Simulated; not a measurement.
Molecular dynamics, with input and output: CH₆AlNSi

System: CH₆AlNSi.
Method: RKS revPBE/6-31G*.

The geometry comes from this level: PBE0-D4/def2-TZVP. Figures and captions count atoms from 1; the log counts them from 0 in places.

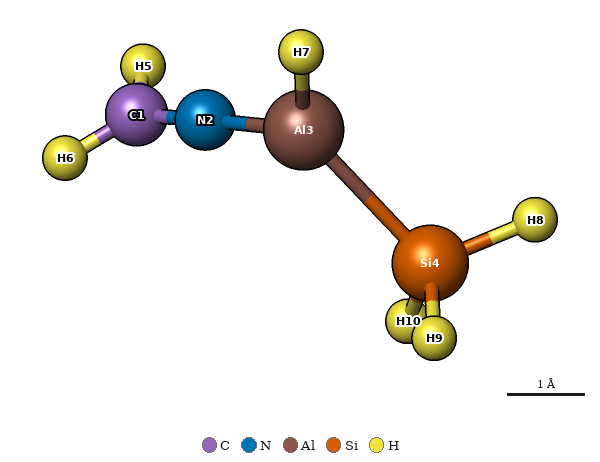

The starting structure (ball-and-stick view, seen at a tilt; atoms are numbered from 1 in the order of the input). Sticks mark near contacts.

Input file
```yaml
crystal:
  periodic: [false, false, false]
  atoms:
    - {symbol: C, position_ang: [-1.724393, 1.683536, -0.733561]}
    - {symbol: N, position_ang: [-0.600826, 1.214367, -0.484652]}
    - {symbol: Al, position_ang: [0.958760, 0.509251, -0.125878]}
    - {symbol: Si, position_ang: [0.932380, -1.787068, 0.715136]}
    - {symbol: H, position_ang: [-2.198696, 1.587559, -1.722128]}
    - {symbol: H, position_ang: [-2.316948, 2.226951, 0.018151]}
    - {symbol: H, position_ang: [2.227712, 1.421703, -0.377843]}
    - {symbol: H, position_ang: [1.709671, -2.701618, -0.171076]}
    - {symbol: H, position_ang: [1.548374, -1.878702, 2.070821]}
    - {symbol: H, position_ang: [-0.452934, -2.326979, 0.813931]}
basis:
  gaussian: {orbitals: "6-31G*"}
hamiltonian: {xc: {name: revPBE}}
md: {timestep: 1 fs, n_steps: 30, ensemble: nvt_nose_hoover, temperature: 1500, initial_velocities: maxwell_boltzmann, seed: 790}
```

Hardware: 2 threads of Intel Xeon, 11 GiB of memory available, shared host.

Command:
```bash
dft run in.yaml --threads 2 --pin off --events-out ev --progress --plain --max-ram 4352MiB
```

Log
```
Functional definition: revPBE
  name "revPBE"
  cite "Zhang & Yang, Phys. Rev. Lett. 80, 890 (1998) doi:10.1103/PhysRevLett.80.890"
  cite "Perdew, Burke & Ernzerhof, Phys. Rev. Lett. 77, 3865 (1996) doi:10.1103/PhysRevLett.77.3865"
  parameter kappa = 1.245
  parameter beta = 0.06672455060314922
  exchange = pbe_x(kappa = kappa, mu = beta*pi^2/3)
  correlation = pbe_c(beta = beta)
1021 factors; their error is unknown
mean field evaluation 1: about -17086.0902 eV, gradient 5.9e1 eV
mean field evaluation 2: about -17038.7241 eV, gradient 1.3e2 eV
mean field evaluation 4: about -17093.7816 eV, gradient 1.1e1 eV
mean field evaluation 8: about -17094.1417 eV, gradient 1.6e-1 eV
mean field evaluation 16: about -17094.0762 eV, gradient 1.2e-4 eV
mean field -17094.07616771 eV, -628.1957123823 hartree, gradient 1.2e-5 eV, S^2 0.000000; 0 other end points of the search recorded, 0 dependent functions left out
the calculation of the forces begins
reference -17094.07622277 eV, -628.1957144058 hartree; 23, 23 occupied and 57, 57 virtual orbitals, 1021 factors
md step     0: t =     0.00 fs  T =  1500.0 K  F+E_penalty+E_count = -17094.07616771 eV  E_kin = 1.551120 eV  conserved = -17092.52504772 eV  (27 SCF iters)
these checks for a lower state are left out or cut short: starts, cluster_reference, orbital_swaps, neighbouring_geometries, increment
1021 factors; their error is unknown
mean field -17093.99009905 eV, -628.1925494173 hartree, gradient 1.8e-5 eV, S^2 0.000000; 0 other end points of the search recorded, 0 dependent functions left out
the calculation of the forces begins
reference -17093.99015407 eV, -628.1925514393 hartree; 23, 23 occupied and 57, 57 virtual orbitals, 1021 factors
md step     1: t =     1.00 fs  T =  1419.5 K  F+E_penalty+E_count = -17093.99009905 eV  E_kin = 1.467873 eV  conserved = -17092.52222818 eV  (30 SCF iters)
[... from here on the SCF iterations and repeated set-up lines of each step are left out, up to the last step ...]
md step     2: t =     2.00 fs  T =  1233.0 K  F+E_penalty+E_count = -17093.79028599 eV  E_kin = 1.275051 eV  conserved = -17092.51525513 eV  (29 SCF iters)
md step     3: t =     3.00 fs  T =  1034.5 K  F+E_penalty+E_count = -17093.58037807 eV  E_kin = 1.069742 eV  conserved = -17092.51071380 eV  (30 SCF iters)
md step     4: t =     4.00 fs  T =   889.0 K  F+E_penalty+E_count = -17093.43008424 eV  E_kin = 0.919291 eV  conserved = -17092.51097964 eV  (29 SCF iters)
md step     5: t =     5.00 fs  T =   799.7 K  F+E_penalty+E_count = -17093.33928884 eV  E_kin = 0.826959 eV  conserved = -17092.51268221 eV  (29 SCF iters)
md step     6: t =     6.00 fs  T =   744.7 K  F+E_penalty+E_count = -17093.28252329 eV  E_kin = 0.770048 eV  conserved = -17092.51305413 eV  (30 SCF iters)
md step     7: t =     7.00 fs  T =   714.7 K  F+E_penalty+E_count = -17093.25057886 eV  E_kin = 0.739056 eV  conserved = -17092.51239204 eV  (30 SCF iters)
md step     8: t =     8.00 fs  T =   714.5 K  F+E_penalty+E_count = -17093.24968420 eV  E_kin = 0.738808 eV  conserved = -17092.51210649 eV  (31 SCF iters)
md step     9: t =     9.00 fs  T =   744.8 K  F+E_penalty+E_count = -17093.28166052 eV  E_kin = 0.770223 eV  conserved = -17092.51311614 eV  (30 SCF iters)
md step    10: t =    10.00 fs  T =   790.6 K  F+E_penalty+E_count = -17093.33033751 eV  E_kin = 0.817495 eV  conserved = -17092.51507350 eV  (30 SCF iters)
md step    11: t =    11.00 fs  T =   826.4 K  F+E_penalty+E_count = -17093.36775403 eV  E_kin = 0.854589 eV  conserved = -17092.51605800 eV  (30 SCF iters)
md step    12: t =    12.00 fs  T =   842.4 K  F+E_penalty+E_count = -17093.38199621 eV  E_kin = 0.871068 eV  conserved = -17092.51458182 eV  (31 SCF iters)
md step    13: t =    13.00 fs  T =   858.6 K  F+E_penalty+E_count = -17093.39592759 eV  E_kin = 0.887900 eV  conserved = -17092.51253454 eV  (30 SCF iters)
md step    14: t =    14.00 fs  T =   900.7 K  F+E_penalty+E_count = -17093.43918285 eV  E_kin = 0.931444 eV  conserved = -17092.51320797 eV  (29 SCF iters)
md step    15: t =    15.00 fs  T =   960.7 K  F+E_penalty+E_count = -17093.50318779 eV  E_kin = 0.993414 eV  conserved = -17092.51633863 eV  (30 SCF iters)
md step    16: t =    16.00 fs  T =   999.5 K  F+E_penalty+E_count = -17093.54449053 eV  E_kin = 1.033538 eV  conserved = -17092.51874608 eV  (30 SCF iters)
md step    17: t =    17.00 fs  T =   986.9 K  F+E_penalty+E_count = -17093.52961030 eV  E_kin = 1.020544 eV  conserved = -17092.51817601 eV  (30 SCF iters)
md step    18: t =    18.00 fs  T =   930.2 K  F+E_penalty+E_count = -17093.46697368 eV  E_kin = 0.961866 eV  conserved = -17092.51555704 eV  (28 SCF iters)
md step    19: t =    19.00 fs  T =   861.1 K  F+E_penalty+E_count = -17093.39275999 eV  E_kin = 0.890489 eV  conserved = -17092.51404541 eV  (31 SCF iters)
md step    20: t =    20.00 fs  T =   798.5 K  F+E_penalty+E_count = -17093.32738853 eV  E_kin = 0.825748 eV  conserved = -17092.51471830 eV  (31 SCF iters)
md step    21: t =    21.00 fs  T =   733.4 K  F+E_penalty+E_count = -17093.25988127 eV  E_kin = 0.758392 eV  conserved = -17092.51584558 eV  (30 SCF iters)
md step    22: t =    22.00 fs  T =   647.8 K  F+E_penalty+E_count = -17093.17048542 eV  E_kin = 0.669831 eV  conserved = -17092.51623974 eV  (31 SCF iters)
md step    23: t =    23.00 fs  T =   533.9 K  F+E_penalty+E_count = -17093.05065553 eV  E_kin = 0.552089 eV  conserved = -17092.51527332 eV  (31 SCF iters)
md step    24: t =    24.00 fs  T =   407.0 K  F+E_penalty+E_count = -17092.91541998 eV  E_kin = 0.420826 eV  conserved = -17092.51225823 eV  (32 SCF iters)
md step    25: t =    25.00 fs  T =   309.8 K  F+E_penalty+E_count = -17092.81086507 eV  E_kin = 0.320359 eV  conserved = -17092.50895527 eV  (31 SCF iters)
md step    26: t =    26.00 fs  T =   287.0 K  F+E_penalty+E_count = -17092.78616833 eV  E_kin = 0.296736 eV  conserved = -17092.50858631 eV  (33 SCF iters)
md step    27: t =    27.00 fs  T =   345.8 K  F+E_penalty+E_count = -17092.84843192 eV  E_kin = 0.357628 eV  conserved = -17092.51076081 eV  (33 SCF iters)
md step    28: t =    28.00 fs  T =   457.4 K  F+E_penalty+E_count = -17092.96536004 eV  E_kin = 0.473022 eV  conserved = -17092.51338163 eV  (31 SCF iters)
md step    29: t =    29.00 fs  T =   581.2 K  F+E_penalty+E_count = -17093.09465736 eV  E_kin = 0.601059 eV  conserved = -17092.51612425 eV  (31 SCF iters)
these checks for a lower state are left out or cut short: starts, cluster_reference, orbital_swaps, neighbouring_geometries, increment
1021 factors; their error is unknown
mean field -17093.19389834 eV, -628.1632895809 hartree, gradient 1.1e-5 eV, S^2 0.000000; 0 other end points of the search recorded, 0 dependent functions left out
the calculation of the forces begins
reference -17093.19395550 eV, -628.1632916816 hartree; 23, 23 occupied and 57, 57 virtual orbitals, 1021 factors
1021 factors; their error is unknown
mean field evaluation 256: about -17092.9649 eV, gradient 9.1e0 eV
mean field -17093.19389834 eV, -628.1632895809 hartree, gradient 2.7e-5 eV, S^2 0.000000; 1 other end points of the search recorded, 0 dependent functions left out
the calculation of the forces begins
reference -17093.19395550 eV, -628.1632916816 hartree; 23, 23 occupied and 57, 57 virtual orbitals, 1021 factors
md step    30: t =    30.00 fs  T =   676.8 K  F+E_penalty+E_count = -17093.19389834 eV  E_kin = 0.699874 eV  conserved = -17092.51842959 eV  (30 SCF iters)
```

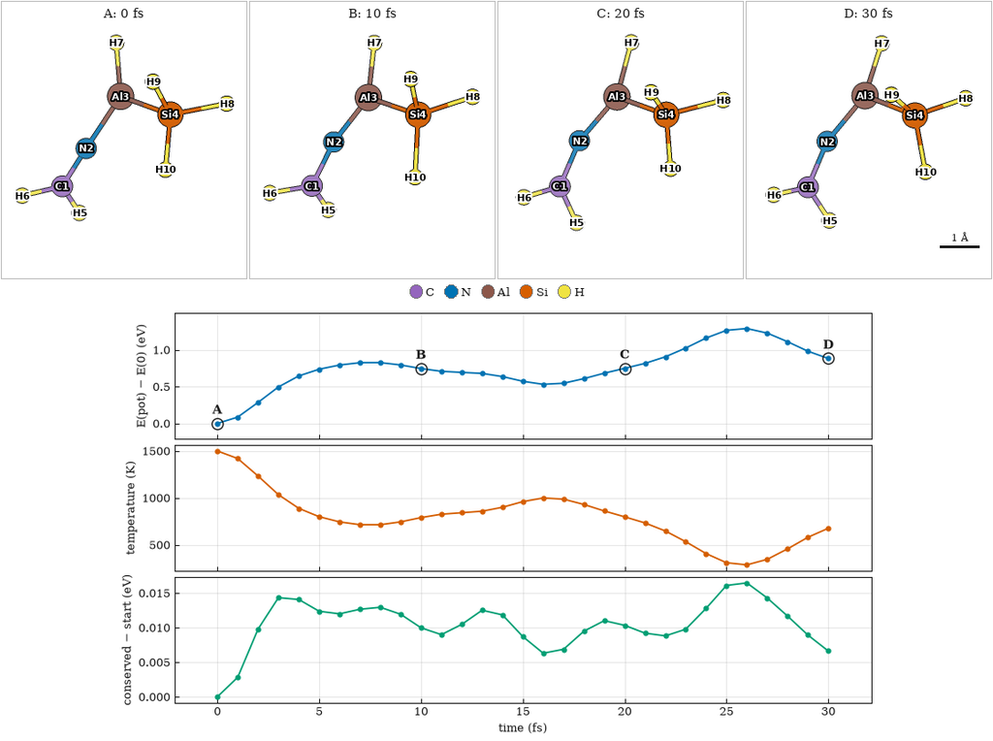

Frames of the molecular dynamics (ball-and-stick, seen at a tilt) above the curves, on which the letters mark them. The trajectory kept here has 31 frames over 30 fs. The temperature starts at 1500 K, ranges from 287 to 1500 K and averages 657 K over the second half. The potential energy ends 0.882 eV above its first value. The conserved quantity stays within 0.016 eV. After an unweighted best fit of the last frame on the first, the root-mean-square displacement is 0.38 Å, and N2 has moved furthest (0.64 Å).

```
Total energy: -17093.19395550 eV, -628.1632916816 hartree
Atom 0 at    -1.785877     1.535009    -0.620747 Å, force     1.265287    -0.462184     1.167807 eV/Å
Atom 1 at    -0.501164     1.582411    -0.739742 Å, force     0.114640    -1.634326     0.934909 eV/Å
Atom 2 at     0.946807     0.499203    -0.086202 Å, force    -1.733456     0.994108    -0.557036 eV/Å
Atom 3 at     0.925917    -1.837465     0.742671 Å, force    -1.846314     0.054978     0.417979 eV/Å
Atom 4 at    -2.381422     1.124852    -1.464948 Å, force    -0.425614     0.561594     0.097518 eV/Å
Atom 5 at    -2.293167     1.707548     0.410006 Å, force     0.134743     0.070563    -1.395573 eV/Å
Atom 6 at     2.360926     0.939758    -0.528191 Å, force     0.736854     0.426397    -0.179250 eV/Å
Atom 7 at     1.817096    -2.399888    -0.274144 Å, force     0.868634    -0.524896    -0.103402 eV/Å
Atom 8 at     1.196037    -1.986738     2.225214 Å, force     0.551664    -0.009414    -0.255939 eV/Å
Atom 9 at    -0.334521    -2.727977     0.635150 Å, force     0.333562     0.523180    -0.127012 eV/Å
Dipole moment:    -0.304741     0.004997     0.149277 e Å
```

Trajectory as extended XYZ (Å, eV, eV/Å), 10 of the 31 frames kept, from step=0 to step=30
```
10
Properties=species:S:1:pos:R:3:forces:R:3 step=0 time_fs=0.0 energy=-17094.07617 temperature=1500.0
C    -1.7244    1.6835   -0.7336   -1.0183   0.4349  -0.2260
N    -0.6008    1.2144   -0.4847    0.7225  -0.2443   0.1384
Al    0.9588    0.5093   -0.1259    0.5487  -0.3823   0.1760
Si    0.9324   -1.7871    0.7151    0.0113   0.1808  -0.0666
H    -2.1987    1.5876   -1.7221   -0.2129  -0.0093  -0.3400
H    -2.3169    2.2270    0.0182   -0.2516   0.2029   0.2365
H     2.2277    1.4217   -0.3778    0.2035   0.1819  -0.0529
H     1.7097   -2.7016   -0.1711    0.1351  -0.1903  -0.1465
H     1.5484   -1.8787    2.0708    0.1076  -0.0446   0.2515
H    -0.4529   -2.3270    0.8139   -0.2459  -0.1298   0.0297
10
Properties=species:S:1:pos:R:3:forces:R:3 step=3 time_fs=3.0 energy=-17093.58038 temperature=1034.5
C    -1.7521    1.6453   -0.7021    2.6964  -0.3632  -1.8914
N    -0.5358    1.2529   -0.5143   -3.9211   1.1760  -0.2562
Al    0.9270    0.5080   -0.1223    3.3596  -0.3940   0.3074
Si    0.9272   -1.7882    0.7234    2.0776   0.2372  -1.7094
H    -2.1302    1.5892   -1.7656   -0.4116  -0.0741   0.7946
H    -2.2813    2.2464    0.0139   -0.7794   0.3256   0.7914
H     2.3221    1.4217   -0.4478   -0.7866  -0.4830   0.2037
H     1.8270   -2.7252   -0.1539   -0.6661   0.5172   0.2191
H     1.6030   -1.9647    1.9802    0.3094  -0.0239   1.3696
H    -0.4008   -2.2519    0.7165   -1.8784  -0.9178   0.1712
10
Properties=species:S:1:pos:R:3:forces:R:3 step=7 time_fs=7.0 energy=-17093.25058 temperature=714.7
C    -1.7608    1.5942   -0.6774    2.8542   1.7060  -0.2430
N    -0.4871    1.3152   -0.5562   -5.4152   1.1928  -0.1107
Al    0.9016    0.5041   -0.1158    4.3936  -0.6211   0.4215
Si    0.9287   -1.7893    0.7274    0.7038  -0.7252  -0.4342
H    -2.1015    1.5781   -1.7304   -0.9310  -0.3094   0.2659
H    -2.3084    2.2795    0.0745    0.3285  -1.2080  -0.6652
H     2.3454    1.3595   -0.5130   -0.9285  -0.5458   0.3224
H     1.8956   -2.6914   -0.1077   -0.7990   0.4740  -0.0498
H     1.6975   -2.0774    2.0123   -0.6882   0.3034   0.1576
H    -0.5250   -2.2559    0.6106    0.4817  -0.2669   0.3356
10
Properties=species:S:1:pos:R:3:forces:R:3 step=10 time_fs=10.0 energy=-17093.33034 temperature=790.6
C    -1.7437    1.5681   -0.6632    0.8931   2.1040  -0.4601
N    -0.4880    1.3703   -0.5884   -2.2553  -0.1319   0.4145
Al    0.8984    0.4990   -0.1095    2.6994  -0.3521   0.2433
Si    0.9330   -1.7922    0.7283   -0.6942  -0.6399   0.7627
H    -2.1665    1.5407   -1.6688   -0.9073  -0.5116  -0.3587
H    -2.3111    2.2048    0.0750    0.0715  -0.7557   0.0155
H     2.2736    1.2601   -0.5316   -0.1477  -0.0999   0.1574
H     1.8706   -2.6199   -0.0770   -0.0999  -0.1926  -0.6858
H     1.7122   -2.1356    2.0686   -1.0770   0.4983  -0.5336
H    -0.6028   -2.2951    0.5626    1.5174   0.0814   0.4448
10
Properties=species:S:1:pos:R:3:forces:R:3 step=13 time_fs=13.0 energy=-17093.39593 temperature=858.6
C    -1.7213    1.5565   -0.6535   -2.8466   1.3538  -2.3091
N    -0.5020    1.4248   -0.6182    2.3030  -1.3457   0.6613
Al    0.9037    0.4927   -0.1023    0.1808  -0.2112   0.2001
Si    0.9354   -1.7970    0.7314   -1.2551  -0.2056   1.0465
H    -2.3018    1.4610   -1.6266    0.1667  -0.4256   0.4162
H    -2.3124    2.0703    0.0829   -0.6646   0.2933   1.3079
H     2.1939    1.1542   -0.5386    1.2470   0.6330  -0.2682
H     1.8365   -2.5635   -0.1038    0.4675  -0.5914  -1.0033
H     1.6383   -2.1526    2.0838   -0.8086   0.4270  -0.4466
H    -0.5580   -2.3295    0.5520    1.2101   0.0723   0.3951
10
Properties=species:S:1:pos:R:3:forces:R:3 step=17 time_fs=17.0 energy=-17093.52961 temperature=986.9
C    -1.7257    1.5562   -0.6616   -4.3835   0.6542   0.3387
N    -0.4992    1.4849   -0.6521    2.5676  -1.4276   0.3166
Al    0.9119    0.4836   -0.0919   -0.2474   0.6371  -0.3207
Si    0.9338   -1.8044    0.7392    0.8150   0.2152  -1.0386
H    -2.4504    1.3069   -1.5207    0.9769   0.1271   0.2186
H    -2.3705    1.9093    0.2253    0.6527  -0.0779  -0.4518
H     2.2445    1.0916   -0.5812    0.8035   0.4024  -0.1210
H     1.8367   -2.5496   -0.2503   -0.1910   0.1859   0.2371
H     1.4476   -2.1250    2.0647    0.2736  -0.0174   0.8397
H    -0.3731   -2.3769    0.5848   -1.2674  -0.6989  -0.0187
10
Properties=species:S:1:pos:R:3:forces:R:3 step=20 time_fs=20.0 energy=-17093.32739 temperature=798.5
C    -1.7632    1.5619   -0.6674    0.1941  -0.2406   2.5117
N    -0.4790    1.5197   -0.6751   -1.1412  -1.1513   0.1141
Al    0.9171    0.4788   -0.0851    0.6698   1.4254  -0.9377
Si    0.9345   -1.8095    0.7423    0.9684   0.0088  -1.5473
H    -2.4762    1.1965   -1.4205    0.2780   0.1921  -0.9483
H    -2.3693    1.7893    0.3130    0.8162   0.2538  -1.1341
H     2.3696    1.0888   -0.6274   -0.5328  -0.1901   0.3718
H     1.8273   -2.5310   -0.3514   -0.3774   0.4345   0.9551
H     1.3180   -2.0998    2.1151    0.5941  -0.0656   0.7995
H    -0.3250   -2.4707    0.6129   -1.4693  -0.6671  -0.1848
10
Properties=species:S:1:pos:R:3:forces:R:3 step=23 time_fs=23.0 energy=-17093.05066 temperature=533.9
C    -1.8003    1.5658   -0.6571    3.6468  -1.2517   1.2072
N    -0.4648    1.5474   -0.6972   -3.1422  -1.1403   0.2382
Al    0.9242    0.4785   -0.0813    0.8030   1.7719  -1.1872
Si    0.9375   -1.8147    0.7412   -1.0480  -1.0264  -0.1862
H    -2.4736    1.1036   -1.3932    0.1425   0.4752  -0.9041
H    -2.3055    1.6921    0.3156   -0.2079   0.7776   0.0983
H     2.4547    1.0723   -0.6438   -1.0606  -0.3809   0.5483
H     1.7889   -2.4784   -0.3756   -0.0011   0.1409   0.8600
H     1.2364   -2.0785    2.2246    0.4485   0.1330  -0.5957
H    -0.3886   -2.6137    0.6271    0.4190   0.5007  -0.0789
10
Properties=species:S:1:pos:R:3:forces:R:3 step=27 time_fs=27.0 energy=-17092.84843 temperature=345.8
C    -1.8098    1.5562   -0.6340    3.7210  -1.7379  -0.6838
N    -0.4750    1.5730   -0.7241   -2.5796  -1.3914   0.6670
Al    0.9373    0.4869   -0.0819   -0.1531   1.6025  -1.0132
Si    0.9360   -1.8263    0.7395   -2.7215  -0.6391   1.4821
H    -2.4404    1.0571   -1.4495    0.4007   1.1201   0.4554
H    -2.2601    1.6632    0.3506   -0.7085   0.6482   0.3113
H     2.4349    1.0038   -0.5962   -0.5844  -0.1128   0.3112
H     1.7535   -2.4019   -0.3122    1.0560  -0.6745  -0.2782
H     1.1881   -2.0334    2.2882    0.4361   0.1269  -1.1959
H    -0.4174   -2.7354    0.6351    1.1334   1.0581  -0.0559
10
Properties=species:S:1:pos:R:3:forces:R:3 step=30 time_fs=30.0 energy=-17093.19390 temperature=676.8
C    -1.7859    1.5350   -0.6207    1.2653  -0.4622   1.1678
N    -0.5012    1.5824   -0.7397    0.1146  -1.6343   0.9349
Al    0.9468    0.4992   -0.0862   -1.7335   0.9941  -0.5570
Si    0.9259   -1.8375    0.7427   -1.8463   0.0550   0.4180
H    -2.3814    1.1249   -1.4649   -0.4256   0.5616   0.0975
H    -2.2932    1.7075    0.4100    0.1347   0.0706  -1.3956
H     2.3609    0.9398   -0.5282    0.7369   0.4264  -0.1792
H     1.8171   -2.3999   -0.2741    0.8686  -0.5249  -0.1034
H     1.1960   -1.9867    2.2252    0.5517  -0.0094  -0.2559
H    -0.3345   -2.7280    0.6351    0.3336   0.5232  -0.1270
```

Results in brief

| quantity | value |
| --- | --- |
| outcome | finished |
| mean temperature over the second half | 657 K |
| trajectory | 30 steps, 30 fs |
| ensemble | nvt_nose_hoover |
| temperature in the input | 1500 K |
| time step | 1 fs |
| potential energy (last step) | −17093.1940 eV |
| SCF solution under orbital rotations (last step) | stable |
| largest force (length of the vector) (last step) | 2.074 eV/Å |
| dipole moment (last step) | 1.63 D |
| wall time | 32 s (CPU time 60 s) |
| peak memory | 0.14 GiB |

Notes

So short a trajectory is not equilibrated. The mean temperature stays far from the 1500 K of the thermostat over the second half: the run isn't equilibrated.
